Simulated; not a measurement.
# Geometry relaxation of ThIrSi (part 1 of 2)

ThIrSi (I4₁md, 6 atoms in the cell), computed with DFT r2SCAN + D4, scalar-relativistic, plane waves, PAW, no spin polarisation.

The structure derives from a Materials Project entry. It belongs to a series of runs on one base structure; here: volume × 1.04. Figures and captions count atoms from 1; the log counts them from 0 in places.

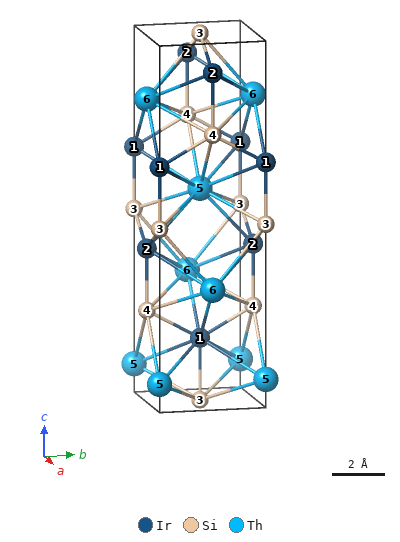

The starting structure (ball-and-stick view of the cell 2 times as large as that of the calculation, set on its symmetry axes, seen slightly off an axis; atoms are numbered from 1 in the order of the input). Near neighbours in the crystal (not all of them lie inside the picture): Ir has 3 Si at 2.42 to 2.44 Å and 6 Th at 3.11 to 3.28 Å; Si has 3 Ir at 2.42 to 2.44 Å and 6 Th at 3.19 to 3.28 Å; Th has 6 Ir at 3.11 to 3.28 Å and 6 Si at 3.19 to 3.28 Å.

The input:
```yaml
crystal:
  lattice:
    - [-2.1161936365, 2.1161936365, 7.2341885637]
    - [2.1161936365, -2.1161936365, 7.2341885637]
    - [2.1161936365, 2.1161936365, -7.2341885637]
  atoms:
    - { symbol: Ir, position: [0.6693758247, 0.6693758247, 0.0] }
    - { symbol: Ir, position: [0.4193758247, 0.9193758247, 0.5] }
    - { symbol: Si, position: [0.5004561076, 0.5004561076, 0.0] }
    - { symbol: Si, position: [0.2504561076, 0.7504561076, 0.5] }
    - { symbol: Th, position: [0.0771680678, 0.0771680678, 0.0] }
    - { symbol: Th, position: [0.8271680678, 0.3271680678, 0.5] }
basis:
  ecutwfc: 500
  ecutrho_ratio: 4
kpoints:
  mp_grid: { grid: [8, 8, 8] }
hamiltonian:
  xc: r2scan
  dispersion: d4
scf:
  occupations: { method: gaussian, width: 0.05 }
output:
  forces: true
  stress: true
  eigenvalues: true
relax:
  f_tol: 0.01
  max_steps: 40
  cell: { stress_tol: 0.1, fix: [volume] }
```

Launched with:
```bash
dft run input.yaml --threads 8 --pin off --max-ram 12288MiB --backend cpu --events-out ev --progress --plain --runs-dir out
```

Output:
```
basis.fft_grid_basis auto: the FFT boxes are laid along the combinations [[1, 0, 1], [0, 1, 1], [0, 0, 1]] of the cell's own vectors, 4.232, 4.232 and 7.829 Å long. The dense box has 32×32×60 points. Along the cell's own vectors, as sized, it would have 60×60×60, 3.52 times as many. Of the 8 symmetry operations that the crystal satisfies within crystal.symmetry.tolerance (time reversal apart; of a slab, those that keep its plane) the dense box along the cell's own vectors carries 8, and the one as laid loses 6 of those. basis.fft_grid_basis: typed keeps the cell's own vectors: state it where this run's energies or levels are differenced outside the engine with another run's, or held beside a run that keeps those vectors.
Engine: dft, aarch64-unknown-linux-gnu
Pseudopotentials: kind: paw
Pseudopotential: Ir, paw, valence charge 17, recommended cutoff 500 eV (meta_gga), Ir.paw
Pseudopotential: Si, paw, valence charge 4, recommended cutoff 500 eV (meta_gga), Si.paw
Pseudopotential: Th, paw, valence charge 12, recommended cutoff 500 eV (meta_gga), Th.paw
Functional definition: r2SCAN
  parameter k0 = 0.174
  parameter k1 = 0.065
  parameter a1 = 4.9479
  exchange = r2scan_x(k0 = k0, k1 = k1, a1 = a1)
  correlation = r2scan_c
Crystal: 6 atoms, lattice volume = 129.587 Å³
Basis set: ecut = 500 eV, 3291 PW (Γ), FFT grids on a1+a3, a2+a3, a3, exchange–correlation on 128×128×240 points (64 copies of the dense FFT grid, shifted against one another)
Bands: 40, of which v1, the nominal top of the filled ones, is band 33 counted from 1 (32 counted from 0)
Symmetry: 8 space group operations
Space group: I41md (ITA 109), of the structure as read, at distance tolerance 5.1e-5 Å
k-points: 59 of 512 (time reversal used)
Non-local potential: Ir, projectors of the file, l = 0: 3, l = 1: 2, l = 2: 2, l = 3: 1
Non-local potential: Si, projectors of the file, l = 0: 2, l = 1: 2, l = 2: 2
Non-local potential: Th, projectors of the file, l = 0: 3, l = 1: 2, l = 2: 2, l = 3: 3
PAW form: soft (Blöchl's): semilocal exchange-correlation on the pseudo side does not see the compensation charge
PAW frozen core: Ir, regenerated for the run's functional (the file was generated under x = pbe(κ = 0.804, μ = 0.2195149727645171), c = pbe(β = 0.06672455060314922))
PAW frozen core: Si, regenerated for the run's functional (the file was generated under x = pbe(κ = 0.804, μ = 0.2195149727645171), c = pbe(β = 0.06672455060314922))
PAW frozen core: Th, regenerated for the run's functional (the file was generated under x = pbe(κ = 0.804, μ = 0.2195149727645171), c = pbe(β = 0.06672455060314922))
PAW one-centre angular grid: Ir, 590 points (default); XC on 160 Gauss nodes
PAW one-centre angular grid: Si, 302 points (default); XC on 160 Gauss nodes
PAW one-centre angular grid: Th, 974 points (default); XC on 160 Gauss nodes
Initial density: superposition of atomic densities (neutral atoms: chi_scale 0, normalization atom), corrected by the library's trained network
Initial wavefunctions: pseudopotential atomic-orbital guess
Functional: x = r2scan, c = r2scan; τ floored in thin density (d = 2e-4 eV/Å³)
SCF iter   1: F=—  HF=-51672.351769 eV  |F-HF|=—  |Δ(HF+E_count)|=         —  Δρ=1.91e-2  dr2=1.02e0  dr2_τ=2.04e-1  ethr=1.77e-3  ⟨swp⟩=6.6  Hψ=9830  notcnv=0
preconditioner: auto → Kerker (q_TF=auto, 2.438 Å⁻¹)  [metal: Δε(μ)=0.036 eV  Ē_g=9.117 eV  σ=0.050 eV  W_gap=0.38  n_scr=32 (ndim 8)  ℏωp=22.1 eV  f_vac=0.000  D(μ)=5.32/eV (n_scr^D=50)]
SCF iter   2: F=—  HF=-51672.324347 eV  |F-HF|=—  |Δ(HF+E_count)|=   2.74e-2  Δρ=5.83e-3  dr2=4.03e-2  dr2_τ=5.96e-2  ethr=1.55e-3  ⟨swp⟩=2.9  Hψ=4031  notcnv=0  defer=137
SCF iter   3: F=—  HF=-51672.336387 eV  |F-HF|=—  |Δ(HF+E_count)|=   1.20e-2  Δρ=3.33e-3  dr2=1.93e-2  dr2_τ=4.01e-4  ethr=6.10e-5  ⟨swp⟩=2.1  Hψ=3496  notcnv=0  defer=137
SCF iter   4: F=—  HF=-51672.338492 eV  |F-HF|=—  |Δ(HF+E_count)|=   2.11e-3  Δρ=7.92e-4  dr2=9.43e-4  dr2_τ=6.95e-5  ethr=2.92e-5  ⟨swp⟩=2.7  Hψ=3704  notcnv=0  defer=137
SCF iter   5: F=—  HF=-51672.338901 eV  |F-HF|=—  |Δ(HF+E_count)|=   4.09e-4  Δρ=2.48e-4  dr2=1.74e-4  dr2_τ=6.65e-6  ethr=1.43e-6  ⟨swp⟩=2.2  Hψ=3312  notcnv=0  defer=137
SCF iter   6: F=—  HF=-51672.338945 eV  |F-HF|=—  |Δ(HF+E_count)|=   4.41e-5  Δρ=5.19e-5  dr2=5.29e-6  dr2_τ=2.89e-7  ethr=2.64e-7  ⟨swp⟩=2.0  Hψ=3223  notcnv=0  defer=137
SCF iter   7: F=—  HF=-51672.338938 eV  |F-HF|=—  |Δ(HF+E_count)|=   7.29e-6  Δρ=1.58e-5  dr2=4.71e-7  dr2_τ=1.38e-8  ethr=8.02e-9  ⟨swp⟩=2.0  Hψ=3730  notcnv=0  defer=137
SCF iter   8: F=-51672.338938 eV  HF=-51672.338938 eV  |F-HF|=1.25e-8  |Δ(HF+E_count)|=   3.68e-7  Δρ=3.11e-6  dr2=1.45e-8  dr2_τ=4.34e-10  ethr=1.52e-10  ⟨swp⟩=16.0  Hψ=12421  notcnv=0
SCF 1 converged in 8 iterations: F = -51672.338938 eV  dr2 = 1.45e-8
  greatest PAW one-centre occupation: 1.001 electrons in one spin orbital (limit 2), on the Ir atom at site 0 (counted from 0), in its partial waves of l = 1
relax step   1: F+E_penalty+E_count = -51672.33893850 eV  Δ(F+E_penalty+E_count) = +0.000e0 eV  max|allowed force component| = 3.662e-2 eV/Å  Δτ_max = 0.0000 Å  P = -5.646 GPa  Ω = 129.587 Å³  fix = [volume]  reactions: volume -5.646 GPa  (8 SCF iters, dr2 threshold 1.00e-7 eV, accepted)
Initial density: handed on by an earlier stage of this run
Initial wavefunctions: those handed on with the density
iter 1 solved again at ethr=2.08e-6 eV; its pass at ethr=3.10e-3 eV (dr2=1.37e-3 eV) is discarded
SCF iter   1: F=—  HF=-51672.332678 eV  |F-HF|=—  |Δ(HF+E_count)|=         —  Δρ=8.82e-4  dr2=1.42e-3  dr2_τ=1.64e-2  ethr=2.08e-6  ⟨swp⟩=2.7  Hψ=14011  notcnv=0
preconditioner: auto → Kerker (q_TF=auto, 2.438 Å⁻¹)  [metal: Δε(μ)=0.014 eV  Ē_g=8.951 eV  σ=0.050 eV  W_gap=0.15  n_scr=32 (ndim 8)  ℏωp=22.1 eV  f_vac=0.000  D(μ)=6.06/eV (n_scr^D=50)]
SCF iter   2: F=—  HF=-51672.339862 eV  |F-HF|=—  |Δ(HF+E_count)|=   7.18e-3  Δρ=4.30e-4  dr2=2.91e-4  dr2_τ=1.95e-5  ethr=2.08e-6  ⟨swp⟩=2.0  Hψ=4182  notcnv=0
SCF iter   3: F=—  HF=-51672.339857 eV  |F-HF|=—  |Δ(HF+E_count)|=   5.08e-6  Δρ=1.93e-4  dr2=8.44e-5  dr2_τ=1.22e-5  ethr=4.41e-7  ⟨swp⟩=2.1  Hψ=3140  notcnv=0
SCF iter   4: F=—  HF=-51672.339848 eV  |F-HF|=—  |Δ(HF+E_count)|=   8.72e-6  Δρ=6.41e-5  dr2=1.02e-5  dr2_τ=7.98e-7  ethr=1.28e-7  ⟨swp⟩=2.0  Hψ=3149  notcnv=0
SCF iter   5: F=—  HF=-51672.339849 eV  |F-HF|=—  |Δ(HF+E_count)|=   4.97e-7  Δρ=3.45e-5  dr2=1.41e-6  dr2_τ=6.71e-8  ethr=1.54e-8  ⟨swp⟩=2.0  Hψ=3345  notcnv=0
SCF iter   6: F=-51672.339849 eV  HF=-51672.339849 eV  |F-HF|=2.57e-8  |Δ(HF+E_count)|=   6.14e-7  Δρ=5.35e-6  dr2=3.68e-8  dr2_τ=1.30e-9  ethr=1.27e-10  ⟨swp⟩=8.8  Hψ=12371  notcnv=0
SCF 2 converged in 6 iterations: F = -51672.339849 eV  dr2 = 3.68e-8
  greatest PAW one-centre occupation: 1.001 electrons in one spin orbital (limit 2), on the Ir atom at site 1 (counted from 0), in its partial waves of l = 1
relax step   2: F+E_penalty+E_count = -51672.33984936 eV  Δ(F+E_penalty+E_count) = -9.109e-4 eV  max|allowed force component| = 1.721e-2 eV/Å  Δτ_max = 0.0088 Å  P = -5.552 GPa  Ω = 129.587 Å³  energy of the carried Pulay correction = +1.474e-17 eV  fix = [volume]  reactions: volume -5.552 GPa  (6 SCF iters, dr2 threshold 8.38e-8 eV, accepted)
Basis set: ecut = 500 eV, 3267 PW (Γ), FFT grids on a1+a3, a2+a3, a3, exchange–correlation on 128×128×240 points (64 copies of the dense FFT grid, shifted against one another)
iter 1 solved again at ethr=3.42e-7 eV; its pass at ethr=3.10e-3 eV (dr2=2.26e-4 eV) is discarded
SCF iter   1: F=—  HF=-51672.338552 eV  |F-HF|=—  |Δ(HF+E_count)|=         —  Δρ=3.63e-4  dr2=2.33e-4  dr2_τ=3.67e-3  ethr=3.42e-7  ⟨swp⟩=2.5  Hψ=13514  notcnv=0
preconditioner: auto → Kerker (q_TF=auto, 2.438 Å⁻¹)  [metal: Δε(μ)=0.010 eV  Ē_g=8.953 eV  σ=0.050 eV  W_gap=0.12  n_scr=32 (ndim 8)  ℏωp=22.1 eV  f_vac=0.000  D(μ)=6.12/eV (n_scr^D=50)]
SCF iter   2: F=—  HF=-51672.339958 eV  |F-HF|=—  |Δ(HF+E_count)|=   1.41e-3  Δρ=1.82e-4  dr2=4.98e-5  dr2_τ=3.11e-6  ethr=3.42e-7  ⟨swp⟩=2.0  Hψ=4307  notcnv=0
SCF iter   3: F=—  HF=-51672.339959 eV  |F-HF|=—  |Δ(HF+E_count)|=   1.06e-6  Δρ=8.11e-5  dr2=1.47e-5  dr2_τ=1.85e-6  ethr=7.54e-8  ⟨swp⟩=2.2  Hψ=3199  notcnv=0
SCF iter   4: F=—  HF=-51672.339954 eV  |F-HF|=—  |Δ(HF+E_count)|=   5.10e-6  Δρ=2.92e-5  dr2=1.90e-6  dr2_τ=2.34e-7  ethr=2.23e-8  ⟨swp⟩=2.0  Hψ=3168  notcnv=0
SCF iter   5: F=—  HF=-51672.339954 eV  |F-HF|=—  |Δ(HF+E_count)|=   3.38e-8  Δρ=1.65e-5  dr2=3.37e-7  dr2_τ=1.46e-8  ethr=2.88e-9  ⟨swp⟩=2.0  Hψ=3336  notcnv=0
SCF iter   6: F=-51672.339954 eV  HF=-51672.339954 eV  |F-HF|=6.02e-9  |Δ(HF+E_count)|=   1.02e-7  Δρ=2.52e-6  dr2=8.40e-9  dr2_τ=2.86e-10  ethr=2.80e-11  ⟨swp⟩=7.1  Hψ=11900  notcnv=0
SCF 3 converged in 6 iterations: F = -51672.339954 eV  dr2 = 8.40e-9
relax step   3: F+E_penalty+E_count = -51672.33995385 eV  Δ(F+E_penalty+E_count) = -1.045e-4 eV  max|allowed force component| = 1.544e-3 eV/Å  Δτ_max = 0.0029 Å  P = -5.508 GPa  Ω = 129.587 Å³  energy of the carried Pulay correction = -5.159e-17 eV  fix = [volume]  reactions: volume -5.508 GPa  (6 SCF iters, dr2 threshold 1.85e-8 eV, accepted)
Initial wavefunctions: pseudopotential atomic-orbital guess (no wavefunctions were taken with the density)
iter 1 solved again at ethr=2.96e-7 eV; its pass at ethr=3.10e-3 eV (dr2=1.95e-4 eV) is discarded
SCF iter   1: F=—  HF=-51672.339932 eV  |F-HF|=—  |Δ(HF+E_count)|=         —  Δρ=2.59e-5  dr2=3.12e-8  dr2_τ=9.11e-8  ethr=2.96e-7  ⟨swp⟩=3.5  Hψ=16143  notcnv=0
eigensolver tolerance schedule: the retry pair's looser diagonalisation over-reported the residual by 6269.23 of it (diagonalisation noise at 1.49 of the residual, at the tolerance the schedule requests for it); recorded, not acted on — ethr = c·dr2/N_el stays at c = 1.0e-1
preconditioner: auto → Kerker (q_TF=auto, 2.438 Å⁻¹)  [metal: Δε(μ)=0.009 eV  Ē_g=8.954 eV  σ=0.050 eV  W_gap=0.10  n_scr=32 (ndim 8)  ℏωp=22.1 eV  f_vac=0.000  D(μ)=6.14/eV (n_scr^D=50)]
SCF iter   2: F=—  HF=-51672.339944 eV  |F-HF|=—  |Δ(HF+E_count)|=   1.13e-5  Δρ=1.32e-5  dr2=9.86e-9  dr2_τ=4.89e-8  ethr=4.72e-11  ⟨swp⟩=4.0  Hψ=6545  notcnv=0
SCF iter   3: F=—  HF=-51672.339946 eV  |F-HF|=—  |Δ(HF+E_count)|=   2.50e-6  Δρ=9.12e-7  dr2=1.02e-9  dr2_τ=2.78e-10  ethr=1.49e-11  ⟨swp⟩=2.0  Hψ=3719  notcnv=0
SCF iter   4: F=—  HF=-51672.339946 eV  |F-HF|=—  |Δ(HF+E_count)|=   2.32e-9  Δρ=5.09e-7  dr2=3.13e-10  dr2_τ=5.02e-11  ethr=1.00e-12  ⟨swp⟩=11.0  Hψ=10140  notcnv=0
SCF iter   5: F=-51672.339946 eV  HF=-51672.339946 eV  |F-HF|=1.24e-10  |Δ(HF+E_count)|=   1.70e-9  Δρ=2.95e-7  dr2=1.84e-10  dr2_τ=4.07e-11  ethr=1.00e-12  ⟨swp⟩=4.5  Hψ=8031  notcnv=0
SCF 4 converged in 5 iterations: F = -51672.339946 eV  dr2 = 1.84e-10
relax step   4: F+E_penalty+E_count = -51672.33994633 eV  Δ(F+E_penalty+E_count) = +7.520e-6 eV  max|allowed force component| = 1.545e-3 eV/Å  Δτ_max = 0.0000 Å  P = -5.508 GPa  Ω = 129.587 Å³  fix = [volume]  reactions: volume -5.508 GPa  stress off target by 2.07e-2 GPa on what of the cell is left free  SCF on the basis re-selected at this cell (its energy is not comparable with the rows above)  (5 SCF iters)
```

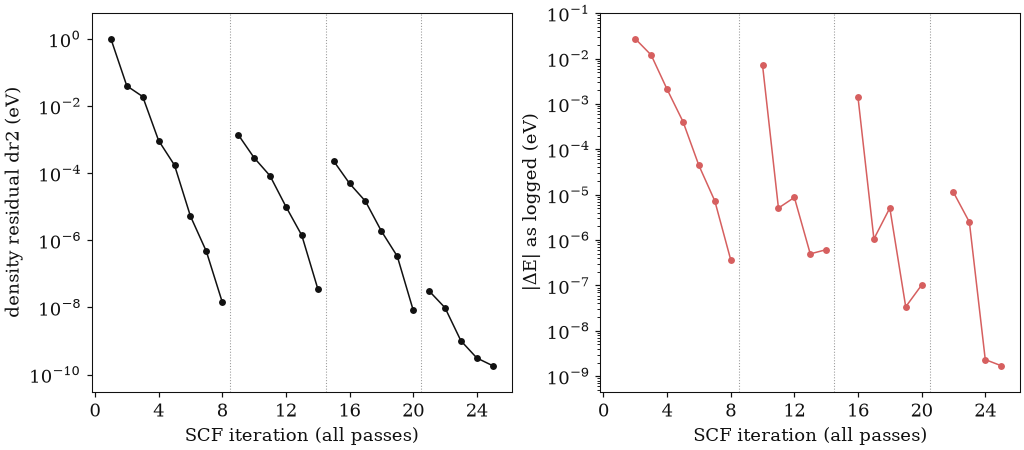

Convergence of the self-consistent field: density residual dr2 and size of the energy change against the SCF iteration. The dotted lines part the SCF passes of the relaxation: geometry steps, rejected trials and re-solves on a re-selected basis. The passes take 8, 6, 6 and 5 iterations.

The run behind this (6 atoms in its input) needed 40 s of wall time on 8 threads of Arm Neoverse V1, with a peak memory of 0.99 GiB. The host was shared, and the program was a development build.
